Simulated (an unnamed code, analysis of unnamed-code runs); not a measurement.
# How often does O try the jump in Mg2P2O7 (C2/m)?

Aim: the prefactor of a hop in Mg2P2O7 (C2/m) (V_O hop (2.4 Å), charge 0) from the modes of the moving atom at the start and at the top of a path found beforehand. Model: a cell of 88 host atoms with 1 O taken out.

Calculated with the unnamed code; plane-wave PAW DFT, PBEsol; finite-difference force constants of the moving atom alone.

### Step 1. The structure

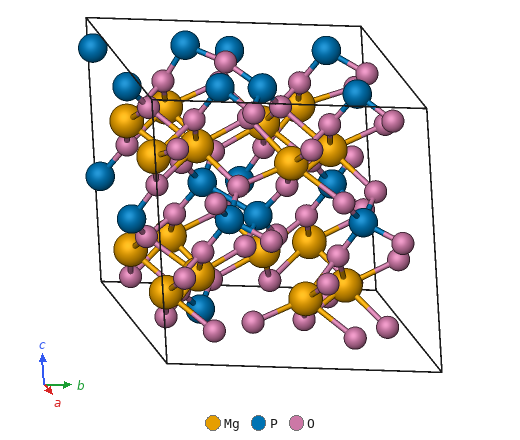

The starting structure, seen slightly off an axis (magnesium orange, phosphorus blue, oxygen pink). Bonds to atoms that aren't drawn are left out. Some periodic images of atoms are drawn too.

The cell holds 87 atoms: 16 Mg, 16 P and 55 O. Its edges and angles: a = 10.531 Å, b = 10.531 Å, c = 9.025 Å, α = 98.2°, β = 98.2°, γ = 104.3°. It derives from Mg2P2O7 (space group C2/m). Nearest the centre at fractional (0.596, 0.596, 0.553): P70 at 0.76 Å, O87 at 0.94 Å, O72 at 2.02 Å, O73 at 2.02 Å, P14 at 2.32 Å, Mg78 at 2.74 Å, Mg79 at 2.75 Å, O19 at 3.01 Å.

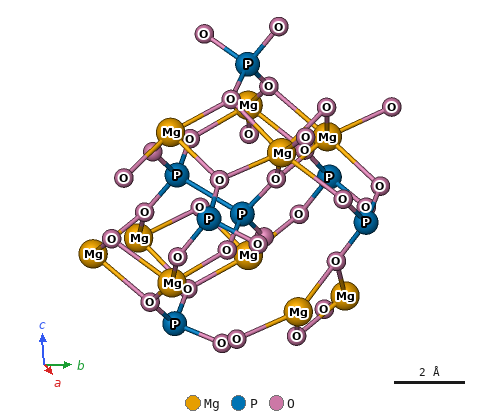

The atoms within 5 Å of the centre.

The cell's shortest repeat is 9.0 Å.

### Step 2. Vibrations of the moving atom at the start point

Harmonic transition-state theory takes the prefactor from the modes at the minimum and at the top. Only the moving atom is displaced, by 0.02 Å, which takes six displaced runs and a reference; the host's atoms are held.

Contents of q0.start.modes/input.yaml:

```yaml
crystal:
  lattice:
    - [6.46385599, -8.3141615, 0.00417408]
    - [6.46385599, 8.3141615, 0.00417408]
    - [-2.10661463, 0.0, 8.77548589]
  atoms:
    - { symbol: Mg, position: [0.34120966, 0.15524761, 0.25283104] }
    - { symbol: Mg, position: [0.15521454, 0.34081035, 0.25274201] }
    - { symbol: P, position: [0.38593968, 0.386395, 0.04898296] }
    - { symbol: P, position: [0.1106898, 0.11087101, 0.45689203] }
    - { symbol: O, position: [0.45313238, 0.29875512, 0.13650214] }
    - { symbol: O, position: [0.18957966, 0.03851716, 0.36197726] }
    - { symbol: O, position: [0.03872836, 0.19031259, 0.36231378] }
    - { symbol: O, position: [0.29765732, 0.45285603, 0.13631978] }
    - { symbol: O, position: [-0.00403063, -0.0085668, -0.02881813] }
    - { symbol: O, position: [0.32588513, 0.32587434, 0.38830557] }
    - { symbol: O, position: [0.18451002, 0.18414431, 0.10283835] }
    - { symbol: Mg, position: [0.35287093, 0.16507468, 0.74405479] }
    - { symbol: Mg, position: [0.16427317, 0.35223908, 0.74423934] }
    - { symbol: P, position: [0.41370504, 0.41375815, 0.53861654] }
    - { symbol: P, position: [0.11144749, 0.11040405, 0.94346578] }
    - { symbol: O, position: [0.4799086, 0.327777, 0.63185869] }
    - { symbol: O, position: [0.19376091, 0.03953933, 0.85098569] }
    - { symbol: O, position: [0.0386749, 0.191834, 0.85193814] }
    - { symbol: O, position: [0.32786516, 0.48031826, 0.63173692] }
    - { symbol: O, position: [0.00080784, 0.00114449, 0.50940805] }
    - { symbol: O, position: [0.3137413, 0.31407378, 0.8881713] }
    - { symbol: O, position: [0.19612984, 0.19627854, 0.60536437] }
    - { symbol: Mg, position: [0.32682207, 0.6403153, 0.25954363] }
    - { symbol: Mg, position: [0.16192829, 0.84801211, 0.24960272] }
    - { symbol: P, position: [0.39067025, 0.89897574, 0.04767102] }
    - { symbol: P, position: [0.10260423, 0.62038633, 0.45487919] }
    - { symbol: O, position: [0.47915129, 0.83282052, 0.1396608] }
    - { symbol: O, position: [0.17254916, 0.53371456, 0.36325665] }
    - { symbol: O, position: [0.04550033, 0.7097885, 0.35953964] }
    - { symbol: O, position: [0.30420936, 0.96180708, 0.14228828] }
    - { symbol: O, position: [0.02018064, 0.48085798, -0.00755174] }
    - { symbol: O, position: [0.31284471, 0.80917183, 0.39372901] }
    - { symbol: O, position: [0.19291546, 0.68856555, 0.10759031] }
    - { symbol: Mg, position: [0.34604723, 0.6621021, 0.7513326] }
    - { symbol: Mg, position: [0.14646812, 0.83877774, 0.76139729] }
    - { symbol: P, position: [0.40052784, 0.88958332, 0.54421581] }
    - { symbol: P, position: [0.11646565, 0.60684222, 0.95211845] }
    - { symbol: O, position: [0.45794973, 0.80516586, 0.64650133] }
    - { symbol: O, position: [0.2027392, 0.54520252, 0.85640435] }
    - { symbol: O, position: [0.03337339, 0.6815683, 0.86279871] }
    - { symbol: O, position: [0.33607779, 0.98314658, 0.62970621] }
    - { symbol: O, position: [-0.02826164, 0.52924795, 0.49303787] }
    - { symbol: O, position: [0.30861336, 0.81273253, 0.89667837] }
    - { symbol: O, position: [0.18603818, 0.69601302, 0.60937374] }
    - { symbol: Mg, position: [0.84846298, 0.16239929, 0.24940794] }
    - { symbol: Mg, position: [0.64138172, 0.3280348, 0.25834952] }
    - { symbol: P, position: [0.89792156, 0.39047871, 0.04804913] }
    - { symbol: P, position: [0.62071252, 0.10247372, 0.45386338] }
    - { symbol: O, position: [0.96186614, 0.30461815, 0.14241682] }
    - { symbol: O, position: [0.7114979, 0.04669387, 0.35936012] }
    - { symbol: O, position: [0.53398446, 0.17232387, 0.36227678] }
    - { symbol: O, position: [0.8300827, 0.47716882, 0.14042697] }
    - { symbol: O, position: [0.47878321, 0.02199095, -0.00918209] }
    - { symbol: O, position: [0.80927632, 0.31312215, 0.39394553] }
    - { symbol: O, position: [0.68839986, 0.19230308, 0.10758424] }
    - { symbol: Mg, position: [0.83904646, 0.14735126, 0.75999848] }
    - { symbol: Mg, position: [0.66160657, 0.34608339, 0.75156175] }
    - { symbol: P, position: [0.88903924, 0.39951215, 0.54527423] }
    - { symbol: P, position: [0.60644077, 0.11686909, 0.95178541] }
    - { symbol: O, position: [0.98055105, 0.33311831, 0.6314491] }
    - { symbol: O, position: [0.68067236, 0.03329879, 0.8624567] }
    - { symbol: O, position: [0.5458677, 0.20428807, 0.85682527] }
    - { symbol: O, position: [0.80468182, 0.45769868, 0.64699061] }
    - { symbol: O, position: [0.53042002, -0.03011212, 0.48973123] }
    - { symbol: O, position: [0.81268739, 0.30851367, 0.89661171] }
    - { symbol: O, position: [0.69488655, 0.18562282, 0.60904621] }
    - { symbol: Mg, position: [0.855867, 0.66752898, 0.24303632] }
    - { symbol: Mg, position: [0.66864077, 0.85738124, 0.24241205] }
    - { symbol: P, position: [0.89173061, 0.89075201, 0.03815947] }
    - { symbol: P, position: [0.57390815, 0.57393295, 0.46797656] }
    - { symbol: O, position: [0.96781715, 0.81529403, 0.13425912] }
    - { symbol: O, position: [0.65456486, 0.5027817, 0.37449286] }
    - { symbol: O, position: [0.50188602, 0.65374025, 0.37430853] }
    - { symbol: O, position: [0.81765674, 0.96904494, 0.13359754] }
    - { symbol: O, position: [0.5029346, 0.50413858, 0.02554106] }
    - { symbol: O, position: [0.80576407, 0.80608013, 0.39515278] }
    - { symbol: O, position: [0.6935622, 0.69402711, 0.11495412] }
    - { symbol: Mg, position: [0.83455742, 0.64883552, 0.74981591] }
    - { symbol: Mg, position: [0.64878799, 0.83503649, 0.74990955] }
    - { symbol: P, position: [0.88685261, 0.88708122, 0.54901112] }
    - { symbol: P, position: [0.60869396, 0.60923939, 0.9638449] }
    - { symbol: O, position: [0.95625889, 0.80470596, 0.64257572] }
    - { symbol: O, position: [0.68745143, 0.53431492, 0.87213972] }
    - { symbol: O, position: [0.53422156, 0.68808976, 0.87179543] }
    - { symbol: O, position: [0.80464675, 0.95648231, 0.64281674] }
    - { symbol: O, position: [0.80334538, 0.80336256, 0.89165393] }
    - { symbol: O, position: [0.6653046, 0.66556159, 0.61381962] }
  symmetry: { detect: false }
basis:
  ecutwfc: 420
  xc_grid: 2
hamiltonian:
  xc: pbesol
kpoints:
  mp_grid: { grid: [1, 1, 1], shift: [0.25, 0.25, 0.25] }
scf:
  occupations: { method: fixed }
  max_iter: 150
phonons:
  supercell: [1, 1, 1]
  displaced_sites: [86]
  amplitude: 0.02
```

The run is started by

```
> dft run input.yaml --threads 32 --pin off --max-ram 84787MiB --backend cuda --events-out ev --progress --plain --runs-dir out --max-vram 78GiB
```

Numbers of over 12 decimals in the logs are rounded to 6 here.

Log:

```text
Engine: dft, aarch64-unknown-linux-gnu
[...]
Pseudopotential: Mg, paw, valence charge 10, recommended cutoff 420 eV (normal), Mg.paw
Pseudopotential: P, paw, valence charge 5, recommended cutoff 420 eV (normal), P.paw
Pseudopotential: O, paw, valence charge 6, recommended cutoff 420 eV (normal), O.paw
Functional definition: PBEsol
[...]
Crystal: 87 atoms, lattice volume = 943.363 Å³
Basis set: ecut = 420 eV, 18437 PW (Γ), exchange–correlation on 144×144×128 points (8 copies of the dense FFT grid, shifted against one another)
Bands: 372, of which v1, the nominal top of the filled ones, is band 285 counted from 1 (284 counted from 0)
[...]
k-points: 1
[...]
Functional: x = pbesol(κ = 0.804, μ = 0.123457), c = pbesol(β = 0.046)
[...]
SCF iter   2: F=—  HF=-73364.925990 eV  |F-HF|=—  |Δ(HF+E_count)|=   3.68e-1  Δρ=2.07e-3  dr2=3.37e-2  ethr=2.17e-4  ⟨swp⟩=3.0  Hψ=584  notcnv=0  defer=85
[...]
SCF 1 converged in 11 iterations: F = -73364.925821 eV  dr2 = 8.40e-10
[...]
SCF iter  10: F=-73364.922545 eV  HF=-73364.922545 eV  |F-HF|=2.91e-11  |Δ(HF+E_count)|=    0.00e0  Δρ=2.88e-8  dr2=6.64e-12  ethr=1.00e-12  ⟨swp⟩=4.0  Hψ=1089  notcnv=0
[...]
SCF iter   7: F=-73364.922670 eV  HF=-73364.922670 eV  |F-HF|=4.37e-11  |Δ(HF+E_count)|=  4.37e-11  Δρ=4.71e-8  dr2=1.61e-11  ethr=1.00e-12  ⟨swp⟩=5.0  Hψ=1175  notcnv=0
SCF 3 converged in 7 iterations: F = -73364.922670 eV  dr2 = 1.61e-11
[...]
SCF 6 converged in 10 iterations: F = -73364.919278 eV  dr2 = 1.03e-11
[...]
SCF 7 converged in 7 iterations: F = -73364.919419 eV  dr2 = 1.82e-11
SCF converged after 11 iterations
[...]
--- Band table (eV) ---
[...]
--- Phonons: 6 displaced members + reference (amplitude 0.02 Å, Σ member SCF iterations 49) ---
  symmetry images taken by strict's conditions (phonons.symmetry_images: auto; settled by no image being taken that strict refuses)
  force constants formed among 1 of 87 sites (O 86); the other 86 at rest. The modes move the named sites alone.
  the frequencies, the zero-point energy and the sums are of the block with the acoustic sum rule laid on its rows. Row sums over every site: 3.1e-4 eV/Å² at the most
  transpose residual: 1.4e-2 eV/Å²
  largest component of a force at the reference: 1.1e-2 eV/Å on a named site, 1.3e-2 eV/Å on a site at rest
  frequencies among the named sites at Γ of the cell (cm⁻¹): 316.90 434.35 850.23
  unstable modes among the named sites: 0
  frequencies as built, with no sum rule (cm⁻¹): 316.90 434.35 850.23
  zero-point energy: 0.099279 eV/cell   skipped modes (ω ≤ 0): 0
  not written: the harmonic force-constant file, the file of eigenvectors (these modes' are written with the force constants), the density of states and the dispersion, which are of every site
[...]
```

Elapsed: 4 s, on 1 × NVIDIA GB200 with 32 threads of Arm Neoverse V2, shared host; peak memory 1.7 GiB.

The column dr2 measures how far the density is from self-consistency, as an energy; F and HF (Harris–Foulkes) agree once it is small.

Numbers from this step:

```
free energy                : -73364.9258 eV
frequencies of moving atom : 316.9, 434.3, 850.2 cm⁻¹ (negative: imaginary)
```

The three modes are 317, 434 and 850 cm⁻¹: all real, a minimum for this atom with the others held.

### Step 3. Vibrations of the moving atom at the top of the path

The same at the top, where the mode along the path should be imaginary.

Contents of q0.top.modes/input.yaml:

```yaml
crystal:
  lattice:
    - [6.46385599, -8.3141615, 0.00417408]
    - [6.46385599, 8.3141615, 0.00417408]
    - [-2.10661463, 0.0, 8.77548589]
  atoms:
    - { symbol: Mg, position: [0.34594352, 0.16002879, 0.2518817] }
    - { symbol: Mg, position: [0.16060358, 0.34546345, 0.2529779] }
[... 11 atom lines left out ...]
    - { symbol: P, position: [0.40718395, 0.40702728, 0.54639774] }
[... 1 atom line left out ...]
    - { symbol: O, position: [0.46703338, 0.31366514, 0.6403422] }
[... 21 atom lines left out ...]
    - { symbol: O, position: [0.46135739, 0.80709136, 0.63854207] }
[... 24 atom lines left out ...]
    - { symbol: O, position: [0.80909539, 0.46133615, 0.64089282] }
[... 6 atom lines left out ...]
    - { symbol: P, position: [0.64405337, 0.64402143, 0.44588301] }
[... 1 atom line left out ...]
    - { symbol: O, position: [0.6967847, 0.54282542, 0.34943777] }
    - { symbol: O, position: [0.54224715, 0.69538346, 0.34888146] }
[... 4 atom lines left out ...]
    - { symbol: Mg, position: [0.84271259, 0.64768412, 0.75596883] }
    - { symbol: Mg, position: [0.64731317, 0.84246293, 0.75594729] }
[... 3 atom lines left out ...]
    - { symbol: O, position: [0.69305915, 0.53869518, 0.86573726] }
    - { symbol: O, position: [0.5381517, 0.69318358, 0.8647236] }
[... 2 atom lines left out ...]
    - { symbol: O, position: [0.60689559, 0.60607465, 0.59336823] }
  symmetry: { detect: false }
basis:
  ecutwfc: 420
  xc_grid: 2
hamiltonian:
  xc: pbesol
kpoints:
  mp_grid: { grid: [1, 1, 1], shift: [0.25, 0.25, 0.25] }
scf:
  occupations: { method: fixed }
  max_iter: 150
phonons:
  supercell: [1, 1, 1]
  displaced_sites: [86]
  amplitude: 0.02
```

Log:

```text
[...]
Crystal: 87 atoms, lattice volume = 943.363 Å³
Basis set: ecut = 420 eV, 18437 PW (Γ), exchange–correlation on 144×144×128 points (8 copies of the dense FFT grid, shifted against one another)
Bands: 372, of which v1, the nominal top of the filled ones, is band 285 counted from 1 (284 counted from 0)
[...]
k-points: 1
[...]
SCF iter   2: F=—  HF=-73361.229970 eV  |F-HF|=—  |Δ(HF+E_count)|=   4.83e-1  Δρ=4.18e-3  dr2=2.60e-1  ethr=3.16e-4  ⟨swp⟩=3.0  Hψ=629  notcnv=0  defer=85
[...]
SCF 1 converged in 13 iterations: F = -73361.183866 eV  dr2 = 7.66e-10
[...]
SCF iter  12: F=-73361.182598 eV  HF=-73361.182598 eV  |F-HF|=4.37e-11  |Δ(HF+E_count)|=  1.46e-11  Δρ=2.15e-8  dr2=4.11e-12  ethr=1.00e-12  ⟨swp⟩=5.0  Hψ=1083  notcnv=0
[...]
SCF iter   8: F=-73361.183169 eV  HF=-73361.183169 eV  |F-HF|=0.00e0  |Δ(HF+E_count)|=  2.91e-11  Δρ=4.73e-8  dr2=1.82e-11  ethr=1.00e-12  ⟨swp⟩=5.0  Hψ=1154  notcnv=0
SCF 3 converged in 8 iterations: F = -73361.183169 eV  dr2 = 1.82e-11
[...]
SCF 6 converged in 11 iterations: F = -73361.177051 eV  dr2 = 4.26e-11
[...]
SCF 7 converged in 8 iterations: F = -73361.175515 eV  dr2 = 1.96e-11
SCF converged after 13 iterations
[...]
--- Band table (eV) ---
[...]
transpose residual: 2.0e-2 eV/Å²
[...]
frequencies among the named sites at Γ of the cell (cm⁻¹): -266.11 336.00 893.90
  unstable modes among the named sites: 1
  frequencies as built, with no sum rule (cm⁻¹): -266.11 336.00 893.91
  zero-point energy: 0.076245 eV/cell   skipped modes (ω ≤ 0): 1, of them read as no rigid motion or as one in doubt: 1 (1.000e0 modes/cell left out, lowest -266.11 cm⁻¹)
[...]
```

Wall time 4.7 s (1 × NVIDIA GB200 with 32 threads); peak memory 1.6 GiB; 13 s of CPU time.

Read from the output:

| Item | Value |
| --- | --- |
| free energy | -73361.1839 eV |
| frequencies of moving atom | -266.1, 336.0, 893.9 cm⁻¹ (negative: imaginary) |

The three modes are 266i, 336 and 894 cm⁻¹: one imaginary, a saddle of first order for this atom with the others held.

### Step 4. Attempt frequency and hop rate

Analysis of the runs above: harmonic transition-state theory from the moving atom's modes alone (Vineyard), PBEsol.

It gives:

| Property | Result |
| --- | --- |
| attempt frequency | 11.68 THz |

Hop rate against temperature:

```
temperature (K)  hop rate (1/s)
            200         5.9e-82
            300         1.6e-50
            400         8.3e-35
            600         4.3e-19
            800         3.1e-11
           1000          1.6e-6
```

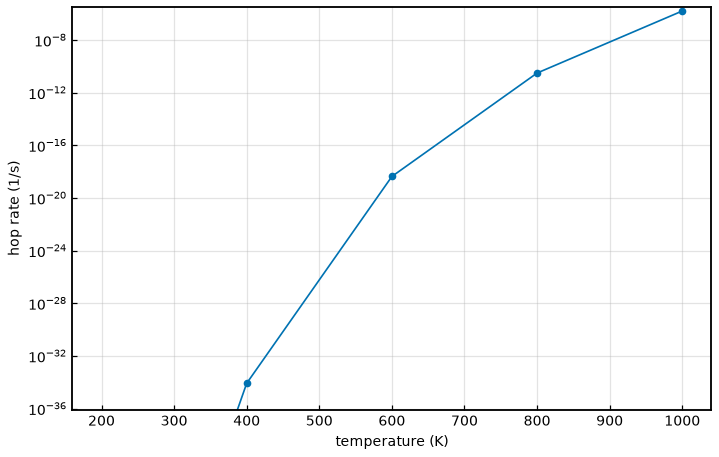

Hop rate, plotted against temperature.

### Step 5. Outcome

```
attempt frequency (attempt frequency and hop rate) : 11.7 THz
```

What this shows: The attempt frequency, the product of the three frequencies at the start over that of the two real ones at the top (Vineyard), is 11.7 THz. With the barrier of 3.74 eV it gives 4.3e-19 hops a second at 600 K along this one path; equivalent neighbouring sites multiply that. The host's atoms were held, though they move along the path too, so the prefactor is rough. Keep in mind: one k-point off the zone centre stands for the whole zone.

[Logs are printed without paths, hosts, clocks, repeated set-up lines and the standing remarks that a program may print on its own settings, such as how far it seeks lower states.]

[Hosts, paths, dates, database ids (printed as entryN), source tags and the programs' standing remarks are cut or masked in the printed files.]
